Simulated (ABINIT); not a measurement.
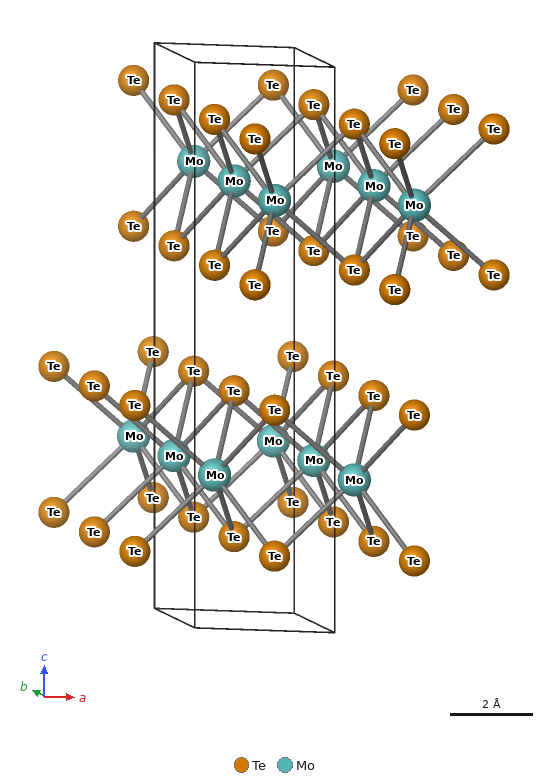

Fig. 1: The input geometry (ball-and-stick view of the cell of the calculation, repeated 2 × 3 × 1, seen slightly off an axis; bonded neighbours outside the cell are drawn too). An atom can appear more than once, as a periodic image.

**MoTe2: optical-spectrum calculation (part 1 of 2)**

System: MoTe2 (P6₃/mmc, 6 atoms in the cell).
Method: Kohn-Sham DFT of a periodic cell, LDA, PseudoDojo NC SR LDA v0.4.1 standard, no spin polarisation (ABINIT 10.8.3).

The structure derives from an entry of the Crystallography Open Database.

**The input**
```
# Datasets
ndtset 3

# Pseudopotentials
pp_dirpath "./"
pseudos "Te.upf, Mo.upf"

# Structure
acell 3*1.0
rprim
     6.6484344517     0.0000000000     0.0000000000
    -3.3242172258     5.7577131305     0.0000000000
     0.0000000000     0.0000000000    26.4062769751
ntypat 2
znucl 52 42
natom 6
typat 1 1 1 1 2 2
xred
            2/3            1/3   0.3790000000
            1/3            2/3   0.8790000000
            2/3            1/3   0.1210000000
            1/3            2/3   0.6210000000
            2/3            1/3            3/4
            1/3            2/3            1/4

# Plane-wave basis
ecut 35.0

# k points
ngkpt 10 10 2
nshiftk 1
shiftk 0.0 0.0 0.5
istwfk *1

# Exchange and correlation
ixc 7

# Bands and occupations
occopt 1

# SCF cycle
nstep 80
diemac 6.0

# Output
iomode 3
prteig 0
prtebands 0

# Dataset 1: ground state
nband1 46
tolvrs1 1.0e-12
prtden1 1
prtwf1 0
kptopt1 1

# Dataset 2: empty bands at fixed density
iscf2 -2
getden2 1
nband2 58
nbdbuf2 4
tolwfr2 1.0e-12
nstep2 120
prtden2 0
kptopt2 1

# Dataset 3: wave functions and velocity matrix elements in the full zone
optdriver3 8
wfk_task3 "wfk_optics_fullbz"
getwfk3 2
nband3 54
kptopt3 1
prtevk3 1
inclvkb3 2
```

**File optic.abi**
```
&FILES
 ddkfile_1 = 'runo_DS3_1_EVK.nc',
 ddkfile_2 = 'runo_DS3_2_EVK.nc',
 ddkfile_3 = 'runo_DS3_3_EVK.nc',
 wfkfile = 'runo_DS3_WFK.nc'
/
&PARAMETERS
 broadening = 0.005512,
 domega = 0.002,
 maxomega = 0.8,
 scissor = 0.036749,
 tolerance = 0.002
/
&COMPUTATIONS
 num_lin_comp = 2,
 lin_comp = 11,33,
 num_nonlin_comp = 0
/
```

Hardware: 4 threads of Intel Xeon (Sapphire Rapids), 16 GiB of memory available, shared host.

Launched with:
```bash
mpirun --bind-to none -np 4 abinit run.abi > log 2>&1
optic optic.abi > optic.log 2>&1
```

**What the program printed**
```
.Version 10.8.3 of ABINIT
 DATASET    1 : space group P6_3/m m c (#194); Bravais hP (primitive hexag.)
================================================================================
 Values of the parameters that define the memory need for DATASET  1.
     intxc =       0    ionmov =       0      iscf =       7    lmnmax =       6
     lnmax =       6     mgfft =     144  mpssoang =       3    mqgrid =    7033
     natom =       6  nloc_mem =       1    nspden =       1   nspinor =       1
    nsppol =       1      nsym =      24    n1xccc =    2501    ntypat =       2
    occopt =       1   xclevel =       1
       mpw =       10028          nfft =      186624          nkpt =          14
================================================================================
================================================================================

 DATASET    2 : space group P6_3/m m c (#194); Bravais hP (primitive hexag.)
================================================================================
 Values of the parameters that define the memory need for DATASET  2.
     intxc =       0    ionmov =       0      iscf =      -2    lmnmax =       6
     lnmax =       6     mgfft =     144  mpssoang =       3    mqgrid =    7033
     natom =       6  nloc_mem =       1    nspden =       1   nspinor =       1
    nsppol =       1      nsym =      24    n1xccc =    2501    ntypat =       2
    occopt =       1   xclevel =       1
       mpw =       10028          nfft =      186624          nkpt =          14
================================================================================
================================================================================

 DATASET    3 : space group P6_3/m m c (#194); Bravais hP (primitive hexag.)
================================================================================
 Values of the parameters that define the memory need for DATASET  3.
     intxc =       0    ionmov =       0      iscf =       7    lmnmax =       6
     lnmax =       6     mgfft =     144  mpssoang =       3    mqgrid =    7033
     natom =       6  nloc_mem =       1    nspden =       1   nspinor =       1
    nsppol =       1      nsym =      24    n1xccc =    2501    ntypat =       2
    occopt =       1   xclevel =       1
       mpw =       10028          nfft =      186624          nkpt =          14
================================================================================
================================================================================

--------------------------------------------------------------------------------
------------- Echo of variables that govern the present computation ------------
--------------------------------------------------------------------------------
 -outvars: echo values of preprocessed input variables --------
            acell      1.0000000000E+00  1.0000000000E+00  1.0000000000E+00 Bohr
              amu      1.27600000E+02  9.59400000E+01
           diemac      6.00000000E+00
             ecut      3.50000000E+01 Hartree
           getden1          0
           getden2          1
           getden3          0
           getwfk1          0
           getwfk2          0
           getwfk3          2
             iscf1          7
             iscf2         -2
             iscf3          7
              ixc           7
           jdtset        1    2    3
         kptrlatt       10    0    0      0   10    0      0    0    2
          kptrlen      5.28125540E+01
            natom           6
            nband1         46
            nband2         58
            nband3         54
           nbdbuf1          0
           nbdbuf2          4
           nbdbuf3          0
           ndtset           3
            ngfft          36      36     144
             nkpt          14
            nstep1         80
            nstep2        120
            nstep3         80
             nsym          24
           ntypat           2
        optdriver1          0
        optdriver2          0
        optdriver3          8
           prtden1          1
           prtden2          0
           prtden3          1
        prtebands           0
           prteig           0
           prtevk1          0
           prtevk2          0
           prtevk3          1
            prtwf1          0
            prtwf2          1
            prtwf3          1
            rprim      6.6484344517E+00  0.0000000000E+00  0.0000000000E+00
                      -3.3242172258E+00  5.7577131305E+00  0.0000000000E+00
                       0.0000000000E+00  0.0000000000E+00  2.6406276975E+01
           shiftk      0.00000000E+00  0.00000000E+00  5.00000000E-01
          spgroup         194
           tolvrs1     1.00000000E-12
           tolvrs2     0.00000000E+00
           tolvrs3     0.00000000E+00
           tolwfr1     0.00000000E+00
           tolwfr2     1.00000000E-12
           tolwfr3     0.00000000E+00
            typat      1  1  1  1  2  2
         wfk_task1          0
         wfk_task2          0
         wfk_task3          7
           xangst      1.7590999988E+00  1.0156168578E+00  5.2959943964E+00
                       1.7638941709E-11  2.0312337157E+00  1.2282794392E+01
                       1.7590999988E+00  1.0156168578E+00  1.6908055989E+00
                       1.7638941709E-11  2.0312337157E+00  8.6776055941E+00
                       1.7590999988E+00  1.0156168578E+00  1.0480199993E+01
                       1.7638941709E-11  2.0312337157E+00  3.4933999976E+00
            xcart      3.3242172259E+00  1.9192377102E+00  1.0007978974E+01
                       3.3332768981E-11  3.8384754203E+00  2.3211117461E+01
                       3.3242172259E+00  1.9192377102E+00  3.1951595140E+00
                       3.3332768981E-11  3.8384754203E+00  1.6398298002E+01
                       3.3242172259E+00  1.9192377102E+00  1.9804707731E+01
                       3.3332768981E-11  3.8384754203E+00  6.6015692438E+00
             xred      6.6666666667E-01  3.3333333333E-01  3.7900000000E-01
                       3.3333333333E-01  6.6666666667E-01  8.7900000000E-01
                       6.6666666667E-01  3.3333333333E-01  1.2100000000E-01
                       3.3333333333E-01  6.6666666667E-01  6.2100000000E-01
                       6.6666666667E-01  3.3333333333E-01  7.5000000000E-01
                       3.3333333333E-01  6.6666666667E-01  2.5000000000E-01
            znucl       52.00000   42.00000

================================================================================

 chkinp: Checking input parameters for consistency, jdtset=   1.

 chkinp: Checking input parameters for consistency, jdtset=   2.

 chkinp: Checking input parameters for consistency, jdtset=   3.

================================================================================
== DATASET  1 ==================================================================

--- !DatasetInfo
iteration_state: {dtset: 1, }
dimensions: {natom: 6, nkpt: 14, mband: 46, nsppol: 1, nspinor: 1, nspden: 1, mpw: 10028, }
cutoff_energies: {ecut:  35.0, pawecutdg:  -1.0, }
electrons: {nelect:   9.20000000E+01, charge:   0.00000000E+00, occopt:   1.00000000E+00, tsmear:   1.00000000E-02, }
meta: {optdriver: 0, ionmov: 0, optcell: 0, iscf: 7, paral_kgb: 0, }
...

 Exchange-correlation functional for the present dataset will be:
  LDA: Perdew-Wang 92 LSD fit to Ceperley-Alder data - ixc=7
  J.P.Perdew and Y.Wang, PRB 45, 13244 (1992)

 Real(R)+Recip(G) space primitive vectors, cartesian coordinates (Bohr,Bohr^-1):
 R(1)=  6.6484345  0.0000000  0.0000000  G(1)=  0.1504113  0.0868400  0.0000000
 R(2)= -3.3242172  5.7577131  0.0000000  G(2)=  0.0000000  0.1736801  0.0000000
 R(3)=  0.0000000  0.0000000 26.4062770  G(3)=  0.0000000  0.0000000  0.0378698
 Unit cell volume ucvol=  1.0108264E+03 bohr^3
 Angles (23,13,12)=  9.00000000E+01  9.00000000E+01  1.20000000E+02 degrees

 getcut: wavevector=  0.0000  0.0000  0.0000  ngfft=  36  36 144
         ecut(hartree)=     35.000   => boxcut(ratio)=   2.03322

--- Pseudopotential description ------------------------------------------------
- pspini: atom type   1  psp file is ./Te.upf
  52.00000  16.00000  180309                  znucl, zion, pspdat
12 -1012 2 -1 1278                            pspcod,pspxc,lmax,lloc,mmax
     nproj     2     2     2

- pspini: atom type   2  psp file is ./Mo.upf
  42.00000  14.00000  180309                  znucl, zion, pspdat
12 -1012 2 -1 1602                            pspcod,pspxc,lmax,lloc,mmax
     nproj     2     2     2

   1.62257450E+04                                ecore*ucvol(ha*bohr**3)
--------------------------------------------------------------------------------

================================================================================

--- !BeginCycle
iteration_state: {dtset: 1, }
solver: {iscf: 7, nstep: 80, nline: 4, wfoptalg: 0, }
tolerances: {tolvrs: 1.00E-12, }
...

     iter   Etot(hartree)      deltaE(h)  residm     vres2
 ETOT  1  -557.20333861152    -5.572E+02 8.659E-01 4.759E+03
 ETOT  2  -552.29086761018     4.912E+00 4.681E-02 8.722E+04
 ETOT  3  -558.73363038766    -6.443E+00 1.401E-02 6.813E+03
 ETOT  4  -559.28179124715    -5.482E-01 6.060E-02 3.699E+02
 ETOT  5  -559.31836881448    -3.658E-02 3.114E-03 6.673E+01
 ETOT  6  -559.31866751274    -2.987E-04 1.697E-03 1.157E+02
 ETOT  7  -559.32629761852    -7.630E-03 1.605E-04 5.946E-01
 ETOT  8  -559.32645290952    -1.553E-04 5.176E-05 1.474E+00
 ETOT  9  -559.32656719633    -1.143E-04 1.841E-05 3.403E-01
 ETOT 10  -559.32660704125    -3.984E-05 8.980E-06 1.340E-02
 ETOT 11  -559.32661187518    -4.834E-06 3.790E-06 7.629E-04
 ETOT 12  -559.32661374976    -1.875E-06 1.897E-06 4.654E-06
 ETOT 13  -559.32661441079    -6.610E-07 8.175E-07 1.457E-04
 ETOT 14  -559.32661471439    -3.036E-07 4.064E-07 2.351E-06
 ETOT 15  -559.32661483325    -1.189E-07 1.799E-07 7.925E-06
 ETOT 16  -559.32661488609    -5.285E-08 8.760E-08 6.388E-07
 ETOT 17  -559.32661490844    -2.235E-08 3.947E-08 3.317E-07
 ETOT 18  -559.32661491835    -9.906E-09 1.910E-08 4.207E-08
 ETOT 19  -559.32661492261    -4.258E-09 8.599E-09 2.181E-07
 ETOT 20  -559.32661492458    -1.980E-09 4.175E-09 1.627E-07
 ETOT 21  -559.32661492540    -8.166E-10 1.880E-09 2.771E-07
 ETOT 22  -559.32661492579    -3.852E-10 9.236E-10 4.609E-07
 ETOT 23  -559.32661492602    -2.378E-10 4.197E-10 1.055E-07
 ETOT 24  -559.32661492608    -5.957E-11 1.929E-10 1.755E-08
 ETOT 25  -559.32661492616    -7.151E-11 9.241E-11 2.403E-08
 ETOT 26  -559.32661492617    -1.478E-11 4.386E-11 2.908E-08
 ETOT 27  -559.32661492618    -1.216E-11 2.053E-11 2.253E-08
 ETOT 28  -559.32661492618     2.615E-12 9.496E-12 1.377E-08
 ETOT 29  -559.32661492619    -6.594E-12 4.764E-12 1.407E-08
 ETOT 30  -559.32661492618     1.000E-11 2.152E-12 1.497E-08
 ETOT 31  -559.32661492620    -1.955E-11 1.179E-12 1.162E-08
 ETOT 32  -559.32661492619     1.057E-11 4.146E-13 9.523E-09
 ETOT 33  -559.32661492619    -4.434E-12 2.647E-13 9.891E-09
 ETOT 34  -559.32661492618     1.069E-11 1.128E-13 4.213E-08
 ETOT 35  -559.32661492618     1.364E-12 5.322E-14 2.833E-09
 ETOT 36  -559.32661492617     1.262E-11 2.344E-14 7.112E-10
 ETOT 37  -559.32661492619    -2.933E-11 1.234E-14 4.168E-11
 ETOT 38  -559.32661492617     2.365E-11 4.793E-15 1.716E-12
 ETOT 39  -559.32661492619    -2.080E-11 2.915E-15 4.356E-12
 ETOT 40  -559.32661492618     1.285E-11 1.105E-15 8.615E-13

 At SCF step   40       vres2   =  8.62E-13 < tolvrs=  1.00E-12 =>converged.

 Cartesian components of stress tensor (hartree/bohr^3)
  sigma(1 1)=  1.02324780E-04  sigma(3 2)=  0.00000000E+00
  sigma(2 2)=  1.02324780E-04  sigma(3 1)=  0.00000000E+00
  sigma(3 3)=  9.97124890E-05  sigma(2 1)= -1.38793202E-13
```
